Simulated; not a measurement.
# YP: one candidate of a structure search, part 3 of 3

Where does this trial cell of YP go when cell and atoms are let free?

DFT PBE, scalar-relativistic, plane waves, PAW.

## (5) Relaxation on the finer mesh

The end of the coarse run is made exact in the group found at a tolerance of 0.06 Å and reduced to its primitive cell.

input.yaml reads:

```yaml
crystal:
  lattice:
    - [1.8946111747, -5.5120136646, 0.0]
    - [1.8946111747, 5.5120136646, 0.0]
    - [0.0, 0.0, 4.2200401748]
  atoms:
    - { symbol: "Y", position: [0.3719176228, 0.6280823772, 0.75] }
    - { symbol: "Y", position: [0.6280823772, 0.3719176228, 0.25] }
    - { symbol: P, position: [0.1182851027, 0.8817148973, 0.75] }
    - { symbol: P, position: [0.8817148973, 0.1182851027, 0.25] }
basis:
  ecutwfc: 420
kpoints:
  mp_grid: { grid: [14, 14, 12] }
hamiltonian:
  xc: pbe
scf:
  occupations: { method: gaussian, width: 0.1 }
output:
  forces: true
  stress: true
  eigenvalues: true
relax:
  adjacent_minimum: "off"
  f_tol: 0.01
  max_steps: 80
  cell: { stress_tol: 0.05 }
```

Run with:

```console
dft run input.yaml --threads 1 --pin off --max-ram 2560MiB --backend cpu --events-out ev --progress --plain --runs-dir out
```

Standard output:

```text
Warning: RAYON_NUM_THREADS=1 ignored (pool sized by the plan → 1); use --threads N
Engine: dft, x86_64-unknown-linux-gnu
Pseudopotentials: kind: paw
Pseudopotential: Y, paw, valence charge 11, recommended cutoff 420 eV (normal), Y.paw
Pseudopotential: P, paw, valence charge 5, recommended cutoff 420 eV (normal), P.paw
Functional definition: PBE
  parameter kappa = 0.804
  parameter beta = 0.06672455060314922
  exchange = pbe_x(kappa = kappa, mu = beta*pi^2/3)
  correlation = pbe_c(beta = beta)
Crystal: 4 atoms, lattice volume = 88.141 Å³
Basis set: ecut = 420 eV, 1711 PW (Γ), exchange–correlation on 80×80×60 points (8 copies of the dense FFT grid, shifted against one another)
Bands: 20, of which v1, the nominal top of the filled ones, is band 16 counted from 1 (15 counted from 0)
Symmetry: 8 space group operations
Space group: Cmcm (ITA 63), of the structure as read, at distance tolerance 4.5e-5 Å
k-points: 399 of 2352
Non-local potential: Y, projectors of the file, l = 0: 3, l = 1: 2, l = 2: 2, l = 3: 1
Non-local potential: P, projectors of the file, l = 0: 2, l = 1: 2, l = 2: 2
PAW form: soft (Blöchl's): semilocal exchange-correlation on the pseudo side does not see the compensation charge
PAW one-centre angular grid: Y, 590 points (default); XC on 64 Gauss nodes
PAW one-centre angular grid: P, 110 points (default); XC on 64 Gauss nodes
Initial density: superposition of atomic densities (neutral atoms: chi_scale 0, normalization atom), corrected by the library's trained network
Initial wavefunctions: pseudopotential atomic-orbital guess
Functional: x = pbe(κ = 0.804, μ = 0.2195149727645171), c = pbe(β = 0.06672455060314922)
SCF iter   1: F=—  HF=-9214.357561 eV  |F-HF|=—  |Δ(HF+E_count)|=         —  Δρ=2.24e-3  dr2=4.15e-3  ethr=1.77e-3  ⟨swp⟩=6.2  Hψ=41970  notcnv=0
preconditioner: auto → Kerker (q_TF=auto, 2.304 Å⁻¹)  [metal: Δε(μ)=0.011 eV  Ē_g=6.217 eV  σ=0.100 eV  W_gap=0.06  n_scr=22 (ndim 8)  ℏωp=15.8 eV  f_vac=0.000  D(μ)=0.34/eV (n_scr^D=0)]
SCF iter   2: F=—  HF=-9214.355900 eV  |F-HF|=—  |Δ(HF+E_count)|=   1.66e-3  Δρ=1.25e-3  dr2=1.34e-3  ethr=1.30e-5  ⟨swp⟩=2.0  Hψ=16757  notcnv=0
SCF iter   3: F=—  HF=-9214.356081 eV  |F-HF|=—  |Δ(HF+E_count)|=   1.80e-4  Δρ=2.76e-4  dr2=1.19e-4  ethr=4.18e-6  ⟨swp⟩=2.4  Hψ=11463  notcnv=0
SCF iter   4: F=—  HF=-9214.356078 eV  |F-HF|=—  |Δ(HF+E_count)|=   2.83e-6  Δρ=7.81e-5  dr2=1.17e-5  ethr=3.72e-7  ⟨swp⟩=2.1  Hψ=10407  notcnv=0
SCF iter   5: F=—  HF=-9214.356087 eV  |F-HF|=—  |Δ(HF+E_count)|=   8.58e-6  Δρ=1.93e-5  dr2=5.42e-7  ethr=3.65e-8  ⟨swp⟩=2.5  Hψ=12226  notcnv=0
SCF iter   6: F=-9214.356087 eV  HF=-9214.356087 eV  |F-HF|=2.44e-9  |Δ(HF+E_count)|=   2.97e-8  Δρ=5.45e-6  dr2=2.86e-8  ethr=3.13e-10  ⟨swp⟩=7.4  Hψ=37922  notcnv=0
SCF 1 converged in 6 iterations: F = -9214.356087 eV  dr2 = 2.86e-8
relax step   1: F+E_penalty+E_count = -9214.35608663 eV  Δ(F+E_penalty+E_count) = +0.000e0 eV  max|allowed force component| = 3.251e-2 eV/Å  Δτ_max = 0.0000 Å  P = +0.006 GPa  Ω = 88.141 Å³  (6 SCF iters, dr2 threshold 1.00e-7 eV, accepted)
Crystal: 4 atoms, lattice volume = 88.457 Å³
Basis set: ecut = 420 eV, 1727 PW (Γ), exchange–correlation on 80×80×60 points (8 copies of the dense FFT grid, shifted against one another)
Initial density: handed on by an earlier stage of this run
Initial wavefunctions: those handed on with the density
iter 1 solved again at ethr=1.73e-6 eV; its pass at ethr=3.10e-3 eV (dr2=5.53e-4 eV) is discarded
SCF iter   1: F=—  HF=-9214.357072 eV  |F-HF|=—  |Δ(HF+E_count)|=         —  Δρ=8.20e-4  dr2=5.70e-4  ethr=1.73e-6  ⟨swp⟩=2.4  Hψ=56160  notcnv=0
preconditioner: auto → Kerker (q_TF=auto, 2.303 Å⁻¹)  [metal: Δε(μ)=0.020 eV  Ē_g=6.204 eV  σ=0.100 eV  W_gap=0.11  n_scr=22 (ndim 8)  ℏωp=15.8 eV  f_vac=0.000  D(μ)=0.35/eV (n_scr^D=0)]
SCF iter   2: F=—  HF=-9214.357023 eV  |F-HF|=—  |Δ(HF+E_count)|=   4.88e-5  Δρ=5.04e-4  dr2=2.48e-4  ethr=1.73e-6  ⟨swp⟩=1.1  Hψ=8014  notcnv=0
SCF iter   3: F=—  HF=-9214.356991 eV  |F-HF|=—  |Δ(HF+E_count)|=   3.16e-5  Δρ=7.08e-5  dr2=1.18e-5  ethr=7.76e-7  ⟨swp⟩=2.2  Hψ=11650  notcnv=0
SCF iter   4: F=—  HF=-9214.356995 eV  |F-HF|=—  |Δ(HF+E_count)|=   3.79e-6  Δρ=1.99e-5  dr2=6.81e-7  ethr=3.70e-8  ⟨swp⟩=2.2  Hψ=11044  notcnv=0
SCF iter   5: F=-9214.356995 eV  HF=-9214.356995 eV  |F-HF|=1.06e-8  |Δ(HF+E_count)|=   5.82e-8  Δρ=4.19e-6  dr2=3.14e-8  ethr=7.70e-10  ⟨swp⟩=7.2  Hψ=36681  notcnv=0
SCF 2 converged in 5 iterations: F = -9214.356995 eV  dr2 = 3.14e-8
relax step   2: F+E_penalty+E_count = -9214.35699503 eV  Δ(F+E_penalty+E_count) = -9.084e-4 eV  max|allowed force component| = 5.072e-2 eV/Å  Δτ_max = 0.0206 Å  P = +0.001 GPa  Ω = 88.457 Å³  energy of the carried Pulay correction = -1.861e-5 eV  (5 SCF iters, dr2 threshold 2.46e-7 eV, accepted)
Crystal: 4 atoms, lattice volume = 88.444 Å³
Basis set: ecut = 420 eV, 1723 PW (Γ), exchange–correlation on 80×80×60 points (8 copies of the dense FFT grid, shifted against one another)
iter 1 solved again at ethr=1.30e-5 eV; its pass at ethr=3.10e-3 eV (dr2=4.17e-3 eV) is discarded
SCF iter   1: F=—  HF=-9214.358265 eV  |F-HF|=—  |Δ(HF+E_count)|=         —  Δρ=1.21e-3  dr2=4.31e-3  ethr=1.30e-5  ⟨swp⟩=2.0  Hψ=51995  notcnv=0
preconditioner: auto → Kerker (q_TF=auto, 2.303 Å⁻¹)  [metal: Δε(μ)=0.010 eV  Ē_g=6.214 eV  σ=0.100 eV  W_gap=0.06  n_scr=14 (ndim 8)  ℏωp=15.8 eV  f_vac=0.000  D(μ)=0.35/eV (n_scr^D=0)]
SCF iter   2: F=—  HF=-9214.357612 eV  |F-HF|=—  |Δ(HF+E_count)|=   6.53e-4  Δρ=7.04e-4  dr2=1.61e-3  ethr=1.30e-5  ⟨swp⟩=1.2  Hψ=8141  notcnv=0
SCF iter   3: F=—  HF=-9214.357154 eV  |F-HF|=—  |Δ(HF+E_count)|=   4.59e-4  Δρ=1.35e-4  dr2=5.98e-5  ethr=5.03e-6  ⟨swp⟩=2.0  Hψ=10708  notcnv=0
SCF iter   4: F=—  HF=-9214.357138 eV  |F-HF|=—  |Δ(HF+E_count)|=   1.56e-5  Δρ=4.50e-5  dr2=3.21e-6  ethr=1.87e-7  ⟨swp⟩=2.0  Hψ=10646  notcnv=0
SCF iter   5: F=—  HF=-9214.357138 eV  |F-HF|=—  |Δ(HF+E_count)|=   1.47e-7  Δρ=1.52e-5  dr2=2.34e-7  ethr=1.00e-8  ⟨swp⟩=2.2  Hψ=12861  notcnv=0
SCF iter   6: F=-9214.357138 eV  HF=-9214.357138 eV  |F-HF|=2.77e-9  |Δ(HF+E_count)|=   2.96e-8  Δρ=3.08e-6  dr2=1.04e-8  ethr=6.61e-10  ⟨swp⟩=6.3  Hψ=34539  notcnv=0
SCF 3 converged in 6 iterations: F = -9214.357138 eV  dr2 = 1.04e-8
relax step   3: F+E_penalty+E_count = -9214.35713793 eV  Δ(F+E_penalty+E_count) = -1.429e-4 eV  max|allowed force component| = 5.675e-2 eV/Å  Δτ_max = 0.0147 Å  P = +0.318 GPa  Ω = 88.444 Å³  energy of the carried Pulay correction = -1.785e-5 eV  (6 SCF iters, dr2 threshold 2.12e-7 eV, accepted)
Crystal: 4 atoms, lattice volume = 88.620 Å³
iter 1 solved again at ethr=3.20e-6 eV; its pass at ethr=3.10e-3 eV (dr2=1.02e-3 eV) is discarded
SCF iter   1: F=—  HF=-9214.358232 eV  |F-HF|=—  |Δ(HF+E_count)|=         —  Δρ=5.59e-4  dr2=1.06e-3  ethr=3.20e-6  ⟨swp⟩=2.8  Hψ=51433  notcnv=0
preconditioner: auto → Kerker (q_TF=auto, 2.302 Å⁻¹)  [metal: Δε(μ)=0.022 eV  Ē_g=6.199 eV  σ=0.100 eV  W_gap=0.12  n_scr=22 (ndim 8)  ℏωp=15.8 eV  f_vac=0.000  D(μ)=0.34/eV (n_scr^D=0)]
SCF iter   2: F=—  HF=-9214.358082 eV  |F-HF|=—  |Δ(HF+E_count)|=   1.50e-4  Δρ=3.33e-4  dr2=4.04e-4  ethr=3.20e-6  ⟨swp⟩=1.0  Hψ=7982  notcnv=0
SCF iter   3: F=—  HF=-9214.357974 eV  |F-HF|=—  |Δ(HF+E_count)|=   1.08e-4  Δρ=6.68e-5  dr2=1.53e-5  ethr=1.26e-6  ⟨swp⟩=2.0  Hψ=10365  notcnv=0
SCF iter   4: F=—  HF=-9214.357974 eV  |F-HF|=—  |Δ(HF+E_count)|=   4.56e-7  Δρ=2.16e-5  dr2=6.67e-7  ethr=4.80e-8  ⟨swp⟩=2.0  Hψ=10424  notcnv=0
SCF iter   5: F=-9214.357974 eV  HF=-9214.357974 eV  |F-HF|=1.70e-9  |Δ(HF+E_count)|=   1.93e-8  Δρ=7.49e-6  dr2=5.51e-8  ethr=1.25e-9  ⟨swp⟩=7.7  Hψ=37532  notcnv=0
SCF 4 converged in 5 iterations: F = -9214.357974 eV  dr2 = 5.51e-8
relax step   4: F+E_penalty+E_count = -9214.35797397 eV  Δ(F+E_penalty+E_count) = -8.360e-4 eV  max|allowed force component| = 4.386e-3 eV/Å  Δτ_max = 0.0061 Å  P = -0.019 GPa  Ω = 88.620 Å³  energy of the carried Pulay correction = -2.815e-5 eV  (5 SCF iters, dr2 threshold 4.00e-7 eV, accepted)
Initial wavefunctions: pseudopotential atomic-orbital guess (no wavefunctions were taken with the density)
iter 1 solved again at ethr=6.90e-8 eV; its pass at ethr=3.10e-3 eV (dr2=2.21e-5 eV) is discarded
SCF iter   1: F=—  HF=-9214.358002 eV  |F-HF|=—  |Δ(HF+E_count)|=         —  Δρ=1.11e-5  dr2=5.69e-8  ethr=6.90e-8  ⟨swp⟩=4.1  Hψ=69203  notcnv=0
preconditioner: auto → Kerker (q_TF=auto, 2.302 Å⁻¹)  [metal: Δε(μ)=0.024 eV  Ē_g=6.201 eV  σ=0.100 eV  W_gap=0.13  n_scr=22 (ndim 8)  ℏωp=15.8 eV  f_vac=0.000  D(μ)=0.35/eV (n_scr^D=0)]
SCF iter   2: F=—  HF=-9214.358008 eV  |F-HF|=—  |Δ(HF+E_count)|=   5.67e-6  Δρ=6.52e-6  dr2=2.39e-8  ethr=1.78e-10  ⟨swp⟩=2.4  Hψ=14537  notcnv=0
SCF iter   3: F=—  HF=-9214.358008 eV  |F-HF|=—  |Δ(HF+E_count)|=   6.14e-8  Δρ=1.17e-6  dr2=1.92e-9  ethr=7.46e-11  ⟨swp⟩=2.0  Hψ=11161  notcnv=0
SCF iter   4: F=—  HF=-9214.358008 eV  |F-HF|=—  |Δ(HF+E_count)|=  9.17e-10  Δρ=2.79e-7  dr2=1.69e-10  ethr=6.00e-12  ⟨swp⟩=2.4  Hψ=10523  notcnv=0
SCF iter   5: F=-9214.358008 eV  HF=-9214.358008 eV  |F-HF|=3.64e-12  |Δ(HF+E_count)|=  7.28e-12  Δρ=7.15e-8  dr2=1.10e-11  ethr=1.00e-12  ⟨swp⟩=6.2  Hψ=32999  notcnv=0
SCF 5 converged in 5 iterations: F = -9214.358008 eV  dr2 = 1.10e-11
relax step   5: F+E_penalty+E_count = -9214.35800823 eV  Δ(F+E_penalty+E_count) = -3.425e-5 eV  max|allowed force component| = 4.434e-3 eV/Å  Δτ_max = 0.0000 Å  P = -0.018 GPa  Ω = 88.620 Å³  stress off target by 4.15e-2 GPa  SCF on the basis re-selected at this cell (its energy is not comparable with the rows above)  (5 SCF iters)
basis re-selected at this cell: Δ(F+E_penalty+E_count) = -3.425e-5 eV, ΔP = +0.001 GPa vs the last step (what re-selecting the basis moved, of the pressure what is left beyond the Pulay correction that the steps carried, after the strain that the cell walked since its last selection, with what the two solves' SCF thresholds leave and, on support functions, any second-order correction that the steps lacked; it is no measure of the basis error at this ecutwfc). This SCF's stress stands 4.15e-2 GPa from its target on what of the cell is left free (relax.cell.stress_tol is 5.00e-2 GPa) and its largest allowed force component is 4.43e-3 eV/Å (relax.f_tol is 1.00e-2 eV/Å): within both
SCF converged after 5 iterations
Free energy (F): -9214.358008 eV
Harris-Foulkes:  -9214.358008 eV  (|F-HF|=3.64e-12)
Internal energy: -9214.356279 eV  (E = F + TS)
E sigma→0 (E₀):  -9214.357144 eV
Entropy (-TS):   -0.001729 eV (-0.432 meV/atom)
Fermi energy:    10.204058 eV
--- Per-component energies (eV) ---
  E_band       = -179.876464
  E_kinetic    = 752.454294
  E_local      = -1227.912902  (includes V_loc(G=0)·N_el)
  E_nonlocal   = 167.195854
  E_hartree    = 386.591083
  E_xc         = -472.496695
  E_vxc        = -523.465397  (∫ρ·V_xc dr)
  E_paw        = -6789.330218  (= ΣΔE_a)
  E_vpaw       = -121.330504  (= ΣTr[D̂ρ^β])
  E_aug_tail   = 0.000013  (compensation charges beyond the density's cutoff)
  E_ewald      = -2030.857709
  E_smearing   = -0.001729  (= −TS)
  E_closure    = -0.000000  (closes the sum)
  Σ components = -9214.358008   (vs F -9214.358008, Δ=0.00e0)
--- Forces (eV/Å), atoms counted from 1 ---
  atom   1  Y      0.00000000    -0.00443369     0.00000000
  atom   2  Y      0.00000000     0.00443369     0.00000000
  atom   3  P      0.00000000    -0.00242530     0.00000000
  atom   4  P      0.00000000     0.00242530     0.00000000
  max |Σ_I F_I| component: 0.00e0 eV/Å
--- Stress (GPa, compression-positive) ---
       -0.017998       0.000000       0.000000
        0.000000       0.004329       0.000000
        0.000000       0.000000      -0.041542
  P = ⅓ Tr σ = -0.0184 GPa (-0.184 kbar)
--- Band table (eV; the first three rows and the last of 399) ---
  k-point 0: bands = ["-32.2743", "-32.2329", "-12.5003", "-12.3353", "-12.1844", "-12.1752", "-12.1748", "-12.1673", "-0.6819", "0.7663", "6.9108", "8.5907", "9.3495", "9.4427", "9.7808", "10.2630", "10.4330", "10.6185", "10.9299", "12.5152"]
  k-point 1: bands = ["-32.2734", "-32.2334", "-12.4945", "-12.3399", "-12.1848", "-12.1836", "-12.1746", "-12.1724", "-0.6249", "0.7951", "6.9302", "8.1784", "9.3167", "9.6133", "9.6644", "9.7222", "10.2006", "10.8061", "11.4212", "12.5551"]
  k-point 2: bands = ["-32.2707", "-32.2348", "-12.4776", "-12.3521", "-12.2126", "-12.1874", "-12.1812", "-12.1732", "-0.4599", "0.8693", "6.9872", "7.5415", "8.9834", "9.0278", "9.2480", "9.4465", "10.4380", "11.1781", "12.0060", "12.6753"]
  k-point 398: bands = ["-32.2502", "-32.2502", "-12.5155", "-12.5155", "-12.1755", "-12.1755", "-12.1696", "-12.1696", "0.9706", "0.9706", "5.4015", "5.4015", "8.3933", "8.3933", "8.4637", "8.4637", "12.9217", "12.9217", "13.0752", "13.0752"]
--- Relaxed structure (4 steps of the walk, 4 accepted, 1 SCFs on fresh bases) ---
  F+E_penalty+E_count = -9214.35800823 eV   max|allowed force component| = 4.434e-3 eV/Å   (the final SCF, on the basis selected at the relaxed cell)
  cell:  # Å, volume = 88.6199 Å³
    - [1.8994328702975802, -5.563476569416252, 0.0]
    - [1.8994328702975802, 5.563476569416252, 0.0]
    - [0.0, 0.0, 4.19305818233493]
  atoms:
    - { symbol: Y, position: [0.37144438650952233, 0.6285556134904777, 0.7499999999999999] }
    - { symbol: Y, position: [0.6285556134904777, 0.37144438650952233, 0.25] }
    - { symbol: P, position: [0.1197604865330828, 0.8802395134669172, 0.7499999999999999] }
    - { symbol: P, position: [0.8802395134669172, 0.1197604865330828, 0.25] }
```

It took 2.8 min on 1 thread of Intel Xeon Platinum 8488C (Sapphire Rapids), shared host; peak memory 0.88 GiB.

Step by step:

```csv
step,energy from step 1 (eV/cell),largest force component (eV/Å),pressure (GPa),volume (Å³)
1,0.0000,0.0325,0.01,88.14
2,-0.0009,0.0507,0.00,88.46
3,-0.0011,0.0567,0.32,88.44
4,-0.0019,0.0044,-0.02,88.62
5,-0.0019,0.0044,-0.02,88.62
```

Step 1 is the start. Step 5 repeats the geometry before it on a plane-wave basis chosen anew for that cell, so its energy need not be comparable with the rows above.

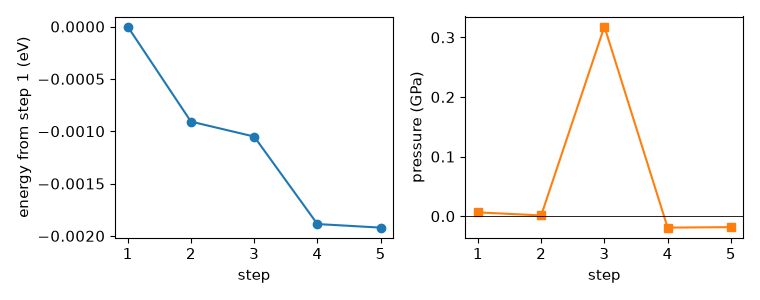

Energy and pressure along the relaxation.

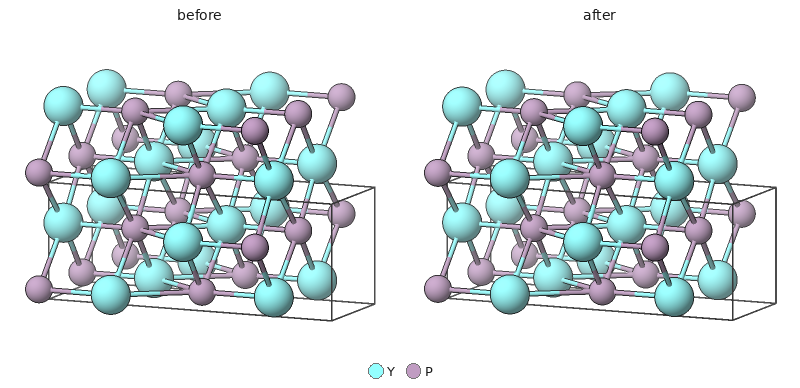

The structure before (left) and after (right) the relaxation, drawn at the same scale. The change is too small to see at this scale.

Lengths and angles in the start's conventional setting:

|  | before | after | change |
| --- | --- | --- | --- |
| a (Å) | 3.789 | 3.799 | +0.3 % |
| b (Å) | 11.024 | 11.127 | +0.9 % |
| c (Å) | 4.220 | 4.193 | -0.6 % |
| volume (Å³/atom) | 22.04 | 22.15 | +0.5 % |
| shortest distance (Å) | 2.796 | 2.800 | +0.2 % |
| space group (0.01 Å) | Cmcm | Cmcm | same |

The run keeps the 8 symmetry operations of the start, so it could not have lowered the symmetry.

## (6) Summary of results

What follows sums up all 3 parts. Changes of volume or cell count from the first structure of part 1.

| quantity | value |
| --- | --- |
| symmetry at the end (tolerance 0.05 Å) | space group Cmcm (No. 63) |
| conventional cell | a = 3.799 Å, b = 11.127 Å, c = 4.193 Å, α = 90.00°, β = 90.00°, γ = 90.00° |
| volume | 22.15 Å³/atom |
| energy over the elements, black P | -1.42 eV/atom |
| gap on the mesh | none (metal) |

**Reading.** The space group Cmcm (No. 63) is kept, and the volume per atom shrinks by 16.0 % from the first guess. A negative formation energy is needed for stability but isn't enough; other structures and compounds were not set against it here. No finished test with a distortion of lower symmetry is shown, so the end may be a saddle point.
